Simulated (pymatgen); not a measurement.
# X-ray and neutron powder patterns of KAs

KAs in the orthorhombic space group Pmma; a = 4.192 Å, b = 5.012 Å and c = 6.923 Å (computed by DFT). The two patterns below are simulations from the same structure, for Co Kα radiation (1.7903 Å) and neutrons of 1.225 Å (without magnetic scattering). The axis Q = 4π sin θ/λ doesn’t depend on the wavelength, so lines of the same planes stand at the same place.

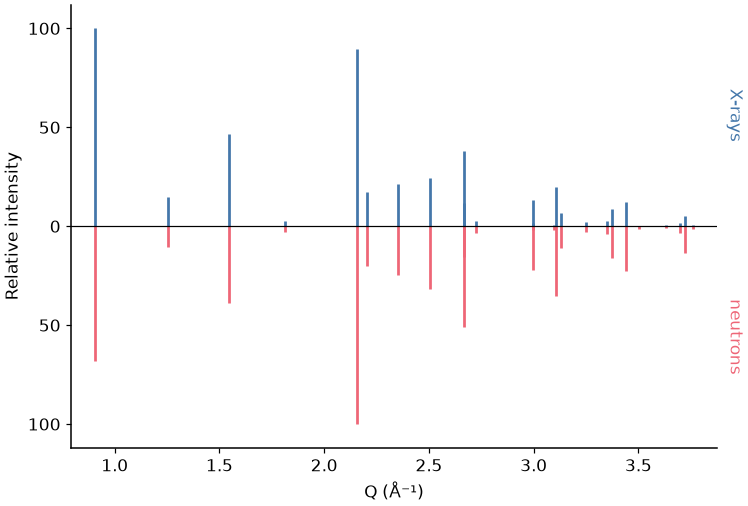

In the range that both cover, (001) (d = 6.923 Å) is the strongest line with X-rays and (111) (d = 2.916 Å) with neutrons. (001) goes from 100 % with X-rays to 68 % with neutrons. X-rays scatter from electrons, so As with 33 of them outweighs K with 19, and the atoms' scattering falls off towards high Q. Neutrons scatter from nuclei, without such a fall-off, and with scattering lengths that have nothing to do with the number of electrons: 6.6 fm for As and 3.7 fm for K. The X-ray pattern was computed with B factors of 1.3 to 1.6 Å², the neutron pattern with B factors of 0.6 to 0.8 Å². Both patterns are scaled to their strongest line in the range shown; lines under about 0.5 % are missing. Whether KAs takes this structure at room conditions isn't tested here.

Measured cost of the runs behind these results (pymatgen, KAs), all on 1 thread of Arm Neoverse V2, shared host:

| run | wall time |
| --- | --- |
| X-ray powder pattern | 1.4 s |
| neutron powder pattern | 1.2 s |
